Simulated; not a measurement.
# Br_S in Al2HgS4 (I-4), charge −1

How does the lattice of Al2HgS4 (I-4) respond to Br_S at charge −1, and which states lie at the filling edge? The model is a cell of 56 host atoms with 1 S taken out and 1 Br put in.

Main program and level: unnamed code; plane-wave PAW DFT, PBEsol; relaxation and single points of a defect supercell at fixed charge in a uniform background.

## 1. Set-up

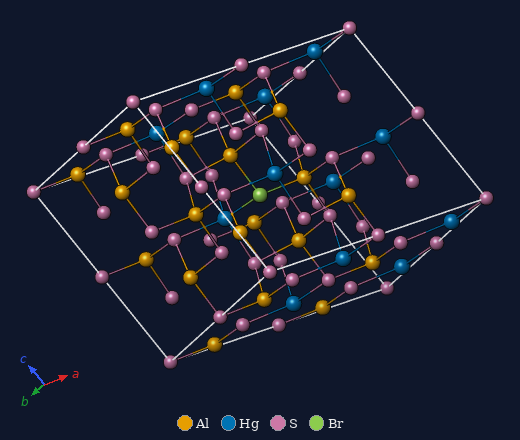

Start, viewed from a free direction; aluminium orange, mercury blue, sulfur pink, bromine green. Bonds to atoms that aren't drawn are left out. Some periodic images of atoms are drawn too.

The cell holds 56 atoms: 16 Al, 8 Hg, 31 S and 1 Br. Its edges and angles: a = 12.839 Å, b = 12.839 Å, c = 12.839 Å, α = 129.2°, β = 129.2°, γ = 74.7°. It derives from Al2HgS4 (space group I-4). Nearest the centre at fractional (0.567, 0.296, 0.501): Br39 at 0.00 Å, Al36 at 2.26 Å, Al37 at 2.27 Å, Hg52 at 2.54 Å, S33 at 3.56 Å, S41 at 3.59 Å, S14 at 3.59 Å, S6 at 3.60 Å. The cell carries charge −1.

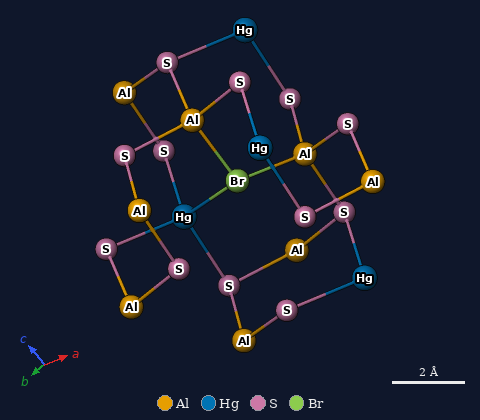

The atoms within 5 Å of the centre.

Screening for the image-charge correction: ε∞ = (6.12, 6.12, 5.71), ε0 = (10.48, 10.48, 9.47), computed on the host (DFPT, PBEsol).

The cell's shortest repeat is 11.0 Å.

## 2. Relaxing the atoms, PBEsol

Each atom starts 0.03 Å or so off its site in a random direction. Forces are taken at the zone centre alone. The cell holds 1 electron more than the neutral one, with a uniform background that keeps it neutral on the whole.

qm1.relax/input.yaml reads:

```yaml
crystal:
  lattice:
    - [-5.50830388, 5.50830388, 10.20565137]
    - [5.50830388, -5.50830388, 10.20565137]
    - [5.50830388, 5.50830388, -10.20565137]
  atoms:
    - { symbol: Al, position: [0.125, 0.375, 0.25] }
    - { symbol: Al, position: [0.25, 0.25, 0.0] }
    - { symbol: Hg, position: [0.0, 0.0, 0.0] }
    - { symbol: S, position: [0.06738923, 0.29578244, 0.00051795] }
    - { symbol: S, position: [0.29526449, 0.06687128, 0.49948205] }
    - { symbol: S, position: [0.20421756, 0.20473551, 0.27160679] }
    - { symbol: S, position: [0.43312872, 0.43261077, 0.22839321] }
    - { symbol: Al, position: [0.125, 0.375, 0.75] }
    - { symbol: Al, position: [0.25, 0.25, 0.5] }
    - { symbol: Hg, position: [0.0, 0.0, 0.5] }
    - { symbol: S, position: [0.06738923, 0.29578244, 0.50051795] }
    - { symbol: S, position: [0.29526449, 0.06687128, 0.99948205] }
    - { symbol: S, position: [0.20421756, 0.20473551, 0.77160679] }
    - { symbol: S, position: [0.43312872, 0.43261077, 0.72839321] }
    - { symbol: Al, position: [0.125, 0.875, 0.25] }
    - { symbol: Al, position: [0.25, 0.75, 0.0] }
    - { symbol: Hg, position: [0.0, 0.5, 0.0] }
    - { symbol: S, position: [0.06738923, 0.79578244, 0.00051795] }
    - { symbol: S, position: [0.29526449, 0.56687128, 0.49948205] }
    - { symbol: S, position: [0.20421756, 0.70473551, 0.27160679] }
    - { symbol: S, position: [0.43312872, 0.93261077, 0.22839321] }
    - { symbol: Al, position: [0.125, 0.875, 0.75] }
    - { symbol: Al, position: [0.25, 0.75, 0.5] }
    - { symbol: Hg, position: [0.0, 0.5, 0.5] }
    - { symbol: S, position: [0.06738923, 0.79578244, 0.50051795] }
    - { symbol: S, position: [0.29526449, 0.56687128, 0.99948205] }
    - { symbol: S, position: [0.20421756, 0.70473551, 0.77160679] }
    - { symbol: S, position: [0.43312872, 0.93261077, 0.72839321] }
    - { symbol: Al, position: [0.625, 0.375, 0.25] }
    - { symbol: Al, position: [0.75, 0.25, 0.0] }
    - { symbol: Hg, position: [0.5, 0.0, 0.0] }
    - { symbol: S, position: [0.56738923, 0.29578244, 0.00051795] }
    - { symbol: S, position: [0.79526449, 0.06687128, 0.49948205] }
    - { symbol: S, position: [0.70421756, 0.20473551, 0.27160679] }
    - { symbol: S, position: [0.93312872, 0.43261077, 0.22839321] }
    - { symbol: Al, position: [0.625, 0.375, 0.75] }
    - { symbol: Al, position: [0.75, 0.25, 0.5] }
    - { symbol: Hg, position: [0.5, 0.0, 0.5] }
    - { symbol: Br, position: [0.56738923, 0.29578244, 0.50051795] }
    - { symbol: S, position: [0.79526449, 0.06687128, 0.99948205] }
    - { symbol: S, position: [0.70421756, 0.20473551, 0.77160679] }
    - { symbol: S, position: [0.93312872, 0.43261077, 0.72839321] }
    - { symbol: Al, position: [0.625, 0.875, 0.25] }
    - { symbol: Al, position: [0.75, 0.75, 0.0] }
    - { symbol: Hg, position: [0.5, 0.5, 0.0] }
    - { symbol: S, position: [0.56738923, 0.79578244, 0.00051795] }
    - { symbol: S, position: [0.79526449, 0.56687128, 0.49948205] }
    - { symbol: S, position: [0.70421756, 0.70473551, 0.27160679] }
    - { symbol: S, position: [0.93312872, 0.93261077, 0.22839321] }
    - { symbol: Al, position: [0.625, 0.875, 0.75] }
    - { symbol: Al, position: [0.75, 0.75, 0.5] }
    - { symbol: Hg, position: [0.5, 0.5, 0.5] }
    - { symbol: S, position: [0.56738923, 0.79578244, 0.50051795] }
    - { symbol: S, position: [0.79526449, 0.56687128, 0.99948205] }
    - { symbol: S, position: [0.70421756, 0.70473551, 0.77160679] }
    - { symbol: S, position: [0.93312872, 0.93261077, 0.72839321] }
  host:
    repeats: [2, 2, 2]
    atoms:
      - { symbol: Al, position: [0.25, 0.75, 0.5] }
      - { symbol: Al, position: [0.5, 0.5, 0.0] }
      - { symbol: Hg, position: [0.0, 0.0, 0.0] }
      - { symbol: S, position: [0.13477846, 0.59156487, 0.00103589] }
      - { symbol: S, position: [0.59052898, 0.13374256, 0.99896411] }
      - { symbol: S, position: [0.40843513, 0.40947102, 0.54321358] }
      - { symbol: S, position: [0.86625744, 0.86522154, 0.45678642] }
total_charge: -1
basis:
  ecutwfc: 420
  xc_grid: 2
hamiltonian:
  xc: pbesol
kpoints:
  mp_grid: { grid: [1, 1, 1] }
scf:
  occupations: { method: fixed }
  max_iter: 60
output:
  forces: true
  charged_corrections:
    epsilon: [6.12, 6.12, 5.71]
    static_epsilon: [10.48, 10.48, 9.47]
    defect_position: [0.572681, 0.29873, 0.506774]
relax:
  f_tol: 0.02
  max_steps: 80
  random_displacement: { amplitude: 0.03, seed: 9628 }
checkpoint:
  write: "../qm1.relax.run"
  compress: false
  write_wavefunctions: true
  write_every: 100000
```

Run with:

```sh
$ dft run input.yaml --threads 4 --pin off --max-ram 6594MiB --backend cpu --events-out ev --progress --plain --runs-dir out
```

Numbers of over 12 decimals in the logs are rounded to 6 here.

The log of the run:

```text
[... repeated set-up lines and file paths are left out, and long positions are rounded to six places ...]
Engine: dft, x86_64-unknown-linux-gnu
Pseudopotentials: kind: paw
Pseudopotential: Al, paw, valence charge 3, recommended cutoff 420 eV (normal), Al.paw
Pseudopotential: Hg, paw, valence charge 20, recommended cutoff 420 eV (normal), Hg.paw
Pseudopotential: S, paw, valence charge 6, recommended cutoff 420 eV (normal), S.paw
Pseudopotential: Br, paw, valence charge 7, recommended cutoff 420 eV (normal), Br.paw
Functional definition: PBEsol
  exchange = pbesol_x
  correlation = pbesol_c
Crystal: 56 atoms, lattice volume = 1238.615 Å³
Basis set: ecut = 420 eV, 24211 PW (Γ), exchange–correlation on 180×180×180 points (8 copies of the dense FFT grid, shifted against one another)
Bands: 257, of which v1, the nominal top of the filled ones, is band 201 counted from 1 (200 counted from 0)
Symmetry: 1 space group operations
k-points: 1
Non-local potential: Al, projectors of the file, l = 0: 2, l = 1: 2, l = 2: 1
Non-local potential: Hg, projectors of the file, l = 0: 3, l = 1: 2, l = 2: 2, l = 3: 1
Non-local potential: S, projectors of the file, l = 0: 2, l = 1: 2, l = 2: 2
Non-local potential: Br, projectors of the file, l = 0: 2, l = 1: 2, l = 2: 2
PAW form: soft (Blöchl's): semilocal exchange-correlation on the pseudo side does not see the compensation charge
PAW frozen core: Al, regenerated for the run's functional, and the local potential with it (the file was generated under x = pbe(κ = 0.804, μ = 0.219515), c = pbe(β = 0.066725))
PAW frozen core: Hg, regenerated for the run's functional, and the local potential with it (the file was generated under x = pbe(κ = 0.804, μ = 0.219515), c = pbe(β = 0.066725))
PAW frozen core: S, regenerated for the run's functional, and the local potential with it (the file was generated under x = pbe(κ = 0.804, μ = 0.219515), c = pbe(β = 0.066725))
PAW frozen core: Br, regenerated for the run's functional, and the local potential with it (the file was generated under x = pbe(κ = 0.804, μ = 0.219515), c = pbe(β = 0.066725))
PAW one-centre angular grid: Al, 110 points (default); XC on 64 Gauss nodes
PAW one-centre angular grid: Hg, 590 points (default); XC on 64 Gauss nodes
PAW one-centre angular grid: S, 110 points (default); XC on 64 Gauss nodes
PAW one-centre angular grid: Br, 110 points (default); XC on 64 Gauss nodes
Initial density: superposition of atomic densities (neutral atoms scaled as one to the charged cell's electrons: chi_scale 0, normalization atom), corrected by the library's trained network
Initial wavefunctions: pseudopotential atomic-orbital guess
Functional: x = pbesol(κ = 0.804, μ = 0.123457), c = pbesol(β = 0.046)
SCF iter   1: F=—  HF=-147941.932331 eV  |F-HF|=—  |Δ(HF+E_count)|=         —  Δρ=7.76e-3  dr2=1.03e0  ethr=1.77e-3  ⟨swp⟩=7.0  Hψ=813  notcnv=0  defer=53
preconditioner: auto → Resta (q_TF=auto, 2.262 Å⁻¹)  ε∞=4.8  [insulator: Δε(μ)=0.497 eV  Ē_g=9.961 eV  n_scr=250 (ndim 8)  ℏωp=19.4 eV  f_vac=0.001  ε∞_Penn≈4.8]
SCF iter   2: F=—  HF=-147941.638870 eV  |F-HF|=—  |Δ(HF+E_count)|=   2.93e-1  Δρ=2.24e-3  dr2=9.77e-2  ethr=2.55e-4  ⟨swp⟩=3.0  Hψ=408  notcnv=0  defer=54
SCF iter   3: F=—  HF=-147941.622119 eV  |F-HF|=—  |Δ(HF+E_count)|=   1.68e-2  Δρ=8.90e-4  dr2=1.31e-2  ethr=2.43e-5  ⟨swp⟩=3.0  Hψ=379  notcnv=0  defer=54
SCF iter   4: F=—  HF=-147941.623217 eV  |F-HF|=—  |Δ(HF+E_count)|=   1.10e-3  Δρ=2.23e-4  dr2=9.82e-4  ethr=3.26e-6  ⟨swp⟩=3.0  Hψ=402  notcnv=0  defer=54
SCF iter   5: F=—  HF=-147941.624831 eV  |F-HF|=—  |Δ(HF+E_count)|=   1.61e-3  Δρ=7.57e-5  dr2=1.11e-4  ethr=2.44e-7  ⟨swp⟩=2.0  Hψ=394  notcnv=0  defer=54
SCF iter   6: F=—  HF=-147941.624887 eV  |F-HF|=—  |Δ(HF+E_count)|=   5.66e-5  Δρ=3.35e-5  dr2=2.09e-5  ethr=2.77e-8  ⟨swp⟩=2.0  Hψ=400  notcnv=0  defer=54
SCF iter   7: F=-147941.624891 eV  HF=-147941.624890 eV  |F-HF|=3.72e-7  |Δ(HF+E_count)|=   2.93e-6  Δρ=5.85e-6  dr2=5.86e-7  ethr=2.49e-9  ⟨swp⟩=4.0  Hψ=814  notcnv=0
SCF 1 converged in 7 iterations: F = -147941.624891 eV  dr2 = 5.86e-7
  greatest PAW one-centre occupation: 1.000 electrons in one spin orbital (limit 2), on the Hg atom at site 51 (counted from 0), in its partial waves of l = 0
relax step   1: F+E_penalty+E_count = -147941.62489062 eV  Δ(F+E_penalty+E_count) = +0.000e0 eV  max|allowed force component| = 1.854e0 eV/Å  Δτ_max = 0.0000 Å  (7 SCF iters, dr2 threshold 1.00e-5 eV, accepted)
[... the SCF cycles and remarks between the steps are left out from here to the last step ...]
relax step   2: F+E_penalty+E_count = -147942.65461434 eV  Δ(F+E_penalty+E_count) = -1.030e0 eV  max|allowed force component| = 7.094e-1 eV/Å  Δτ_max = 0.1970 Å  (5 SCF iters, dr2 threshold 1.00e-4 eV, accepted)
relax step   3: F+E_penalty+E_count = -147942.83642115 eV  Δ(F+E_penalty+E_count) = -1.818e-1 eV  max|allowed force component| = 1.371e-1 eV/Å  Δτ_max = 0.1717 Å  (5 SCF iters, dr2 threshold 3.15e-5 eV, accepted)
relax step   4: F+E_penalty+E_count = -147942.85941232 eV  Δ(F+E_penalty+E_count) = -2.299e-2 eV  max|allowed force component| = 6.720e-2 eV/Å  Δτ_max = 0.0922 Å  (6 SCF iters, dr2 threshold 1.17e-6 eV, accepted)
relax step   5: F+E_penalty+E_count = -147942.82403977 eV  Δ(F+E_penalty+E_count) = +3.537e-2 eV  max|allowed force component| = 1.191e-1 eV/Å  Δτ_max = 0.1756 Å  (8 SCF iters, rejected (line search))
relax step   6: F+E_penalty+E_count = -147942.86970424 eV  Δ(F+E_penalty+E_count) = -1.029e-2 eV  max|allowed force component| = 3.257e-2 eV/Å  Δτ_max = 0.0878 Å  (8 SCF iters, accepted)
relax step   7: F+E_penalty+E_count = -147942.86780526 eV  Δ(F+E_penalty+E_count) = +1.899e-3 eV  max|allowed force component| = 7.207e-2 eV/Å  Δτ_max = 0.1000 Å  (7 SCF iters, rejected (line search))
relax step   8: F+E_penalty+E_count = -147942.87354250 eV  Δ(F+E_penalty+E_count) = -3.838e-3 eV  max|allowed force component| = 1.034e-2 eV/Å  Δτ_max = 0.0491 Å  (7 SCF iters, accepted)
SCF iter   1: F=—  HF=-147942.874000 eV  |F-HF|=—  |Δ(HF+E_count)|=         —  Δρ=7.85e-4  dr2=4.43e-3  ethr=1.16e-5  ⟨swp⟩=6.0  Hψ=603  notcnv=0  defer=54
SCF iter   2: F=—  HF=-147942.873253 eV  |F-HF|=—  |Δ(HF+E_count)|=   7.46e-4  Δρ=4.13e-4  dr2=1.01e-3  ethr=1.10e-6  ⟨swp⟩=2.0  Hψ=288  notcnv=0  defer=54
SCF iter   3: F=—  HF=-147942.873093 eV  |F-HF|=—  |Δ(HF+E_count)|=   1.61e-4  Δρ=6.11e-5  dr2=4.39e-5  ethr=2.51e-7  ⟨swp⟩=3.0  Hψ=343  notcnv=0  defer=53
SCF iter   4: F=—  HF=-147942.874406 eV  |F-HF|=—  |Δ(HF+E_count)|=   1.31e-3  Δρ=1.54e-5  dr2=4.26e-6  ethr=1.09e-8  ⟨swp⟩=2.0  Hψ=398  notcnv=0  defer=52
SCF iter   5: F=—  HF=-147942.874406 eV  |F-HF|=—  |Δ(HF+E_count)|=   3.12e-7  Δρ=5.35e-6  dr2=4.71e-7  ethr=1.06e-9  ⟨swp⟩=2.0  Hψ=398  notcnv=0  defer=52
SCF iter   6: F=-147942.874406 eV  HF=-147942.874406 eV  |F-HF|=1.39e-8  |Δ(HF+E_count)|=   1.74e-7  Δρ=1.85e-6  dr2=7.68e-8  ethr=2.49e-11  ⟨swp⟩=4.0  Hψ=831  notcnv=0
SCF 9 converged in 6 iterations: F = -147942.874406 eV  dr2 = 7.68e-8
relax step   9: F+E_penalty+E_count = -147942.87440609 eV  Δ(F+E_penalty+E_count) = -8.636e-4 eV  max|allowed force component| = 8.605e-3 eV/Å  Δτ_max = 0.0478 Å  (6 SCF iters, accepted)
NSCF: frozen V_eff on 1 k-points
the band table was solved once a step of the walk had ended and its energy, with any forces and stress, was formed, with the checks that follow a solve (1193 applications of the Hamiltonian). They found nothing against the state; [...]
SCF converged after 6 iterations
Free energy (F): -147942.874406 eV
Harris-Foulkes:  -147942.874406 eV  (|F-HF|=1.39e-8)
Internal energy: -147942.874406 eV  (E = F + TS)
E sigma→0 (E₀):  -147942.874406 eV
Fermi energy:    7.091533 eV
--- Per-component energies (eV) ---
  E_band       = -4392.278302
  E_kinetic    = 8670.924126
  E_local      = -36749.824207  (includes V_loc(G=0)·N_el)
  E_nonlocal   = 1740.263313
  E_hartree    = 15549.288400
  E_xc         = -5634.414149
  E_vxc        = -5386.767154  (∫ρ·V_xc dr)
  E_paw        = -105992.792686  (= ΣΔE_a)
  E_vpaw       = -3765.457208  (= ΣTr[D̂ρ^β])
  E_aug_tail   = 0.007249  (compensation charges beyond the density's cutoff)
  E_ewald      = -25531.274586
  E_core_change = 4.948133  (= ΣΔE_core)
  E_smearing   = -0.000000  (= −TS)
  E_closure    = -0.000000  (closes the sum)
  E_deformation_potential = -12.102654  (in the stress; not in F)
  Σ components = -147942.874406   (vs F -147942.874406, Δ=0.00e0)
--- Forces (eV/Å), atoms counted from 1 ---
  atom   1  Al     0.00575853     0.00634707     0.00537451
  atom   2  Al    -0.00185396     0.00410919     0.00520416
  [... 3 atoms left out ...]
  atom   6  S     -0.00020529    -0.00142516    -0.00351195
  [... 7 atoms left out ...]
  atom  14  S      0.00400630    -0.00108019    -0.00211761
  [... 6 atoms left out ...]
  atom  21  S     -0.00386411     0.00125800     0.00163484
  [... 11 atoms left out ...]
  atom  33  S     -0.00345340     0.00162370    -0.00216492
  [... 2 atoms left out ...]
  atom  36  Al    -0.00382895    -0.00026142    -0.00146979
  atom  37  Al     0.00242558    -0.00267723     0.00189637
  [... 1 atom left out ...]
  atom  39  Br     0.00013297     0.00463768    -0.00138993
  [... 1 atom left out ...]
  atom  41  S     -0.00860586    -0.00276360     0.00196403
  atom  42  S      0.00058108     0.00254725    -0.00047461
  [... 9 atoms left out ...]
  atom  52  Hg    -0.00836708    -0.00264955     0.00174150
  [... 4 atoms left out ...]
  max |Σ_I F_I| component: 4.15e-5 eV/Å
--- Charged-cell corrections in eV (Makov–Payne, q = -1.000 e, ε = [10.480, 10.480, 9.470]) ---
  F (periodic)     = -147942.874406  (uncorrected; the corrections below are reported, never added to it)
  E_corr1          = +0.189999  (monopole, q²α_M/2ε̄L, of the cell on which ε is isotropic)
  F Makov-Payne    = -147942.684407  (F + E_corr1; no measured alignment; for a localised charge, not one spread in a band: unchecked)
  no potential alignment in this run, which stands beside a crystal: run the host's input off dft write-host-input, and read the two finished runs by dft place-levels (neither reads a slab, a wire or a sheet, whose cell leaves a vacuum)
--- Band table (eV) ---
  k-point 0: bands = ["-108.5449", "-108.4128", "-108.4120", "-108.4078", [... 249 left out ...] "11.5733", "11.5888", "11.6331", "11.6748"]
--- Relaxed structure (9 steps of the walk, 7 accepted, 0 SCFs on fresh bases) ---
  F+E_penalty+E_count = -147942.87440609 eV   max|allowed force component| = 8.605e-3 eV/Å
  atoms:
    - { symbol: Al, position: [0.124897, 0.374738, 0.250204] }
    - { symbol: Al, position: [0.246348, 0.243823, -0.007283] }
    [... 3 atoms left out ...]
    - { symbol: S, position: [0.206421, 0.206266, 0.274235] }
    [... 7 atoms left out ...]
    - { symbol: S, position: [0.429763, 0.432909, 0.726335] }
    [... 6 atoms left out ...]
    - { symbol: S, position: [0.432901, 0.932647, 0.227498] }
    [... 11 atoms left out ...]
    - { symbol: S, position: [0.795028, 0.064734, 0.500562] }
    [... 2 atoms left out ...]
    - { symbol: Al, position: [0.626905, 0.380481, 0.770629] }
    - { symbol: Al, position: [0.766080, 0.240621, 0.495173] }
    [... 1 atom left out ...]
    - { symbol: Br, position: [0.570985, 0.303793, 0.504659] }
    [... 1 atom left out ...]
    - { symbol: S, position: [0.704013, 0.202894, 0.769017] }
    - { symbol: S, position: [0.934542, 0.431501, 0.727202] }
    [... 9 atoms left out ...]
    - { symbol: Hg, position: [0.485178, 0.543135, 0.489573] }
    [... 4 atoms left out ...]
```

It took 23 s on 4 threads of AMD EPYC 9R45, shared host; peak memory 1.6 GiB.

The steps of the relaxation:

| step | energy less that of the first step (eV) | largest force component (eV/Å) |
| --- | --- | --- |
| 1 | 0.0000 | 1.8539 |
| 2 | -1.0297 | 0.7094 |
| 3 | -1.2115 | 0.1371 |
| 4 | -1.2345 | 0.0672 |
| 5 | -1.1991 | 0.1191 |
| 6 | -1.2448 | 0.0326 |
| 7 | -1.2429 | 0.0721 |
| 8 | -1.2487 | 0.0103 |
| 9 | -1.2495 | 0.0086 |

Relaxation steps 5, 7 were tried and not accepted.

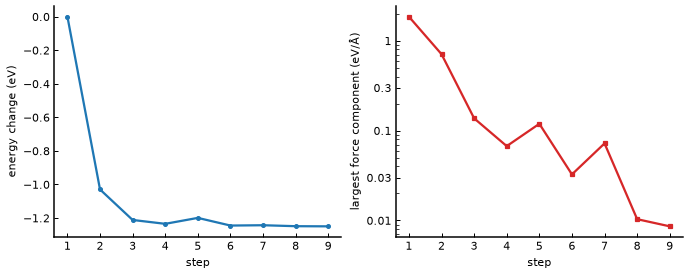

Energy and largest force along the relaxation.

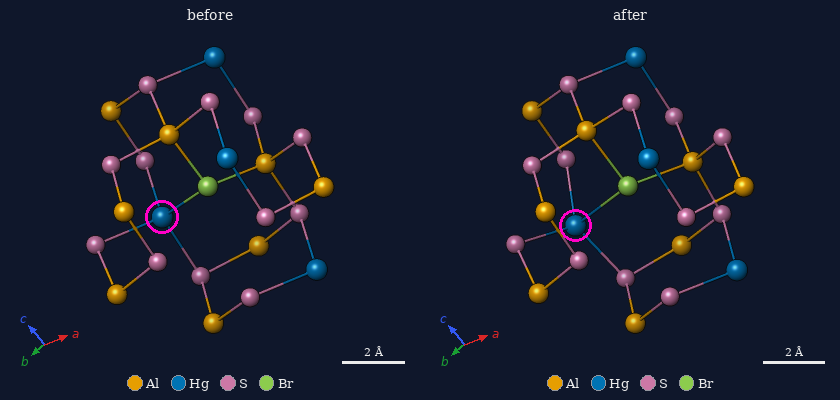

Before and after: the atoms that start within 5 Å of the centre. Hg52, which moves most, is ringed if it is among them.

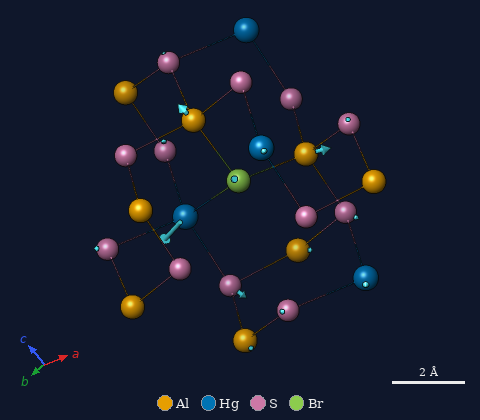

Displacements in the relaxation from the typed sites near the centre, exaggerated, the mean shift taken out; the longest in the cell stands for 0.61 Å.

The atoms that moved most (Å, from the sites as typed, ahead of the random displacement, the mean shift of all atoms taken out):

| atom | dx | dy | dz | length |
| --- | --- | --- | --- | --- |
| Hg52 | 0.266 | -0.377 | 0.396 | 0.608 |
| Al37 | -0.163 | 0.113 | 0.118 | 0.231 |
| Al36 | 0.137 | 0.093 | -0.134 | 0.214 |
| S7 | -0.140 | -0.054 | 0.062 | 0.162 |
| Br39 | 0.051 | -0.002 | 0.077 | 0.092 |
| Hg31 | -0.031 | -0.038 | -0.070 | 0.085 |
| S34 | -0.080 | -0.011 | 0.010 | 0.081 |
| Al29 | -0.063 | 0.023 | 0.035 | 0.075 |

The largest force component ends at 0.0086 eV/Å, within the tolerance of 0.02 eV/Å. The energy fell by 1.25 eV, counted from the randomly displaced start.

Neighbours of Br39 at the end:

| atom | distance (Å) |
| --- | --- |
| Al37 | 2.477 |
| Al36 | 2.484 |
| Hg52 | 3.064 |
| S33 | 3.609 |
| S14 | 3.621 |
| S6 | 3.625 |
| S41 | 3.630 |
| S21 | 3.683 |
| S42 | 3.729 |

(Continued in part 2 of 2.)

[Logs are printed without paths, hosts, clocks, repeated set-up lines and the standing remarks that a program may print on its own settings, such as how far it seeks lower states.]

[Hosts, paths, dates, database ids (printed as entryN), source tags and the programs' standing remarks are cut or masked in the printed files.]

[A defect's name tells the site on which it was built; relaxed atoms can leave that site.]

[For some hosts the program warned that the k-mesh of the response run may be too coarse for force constants and the static dielectric constant; such warnings are not shown here.]
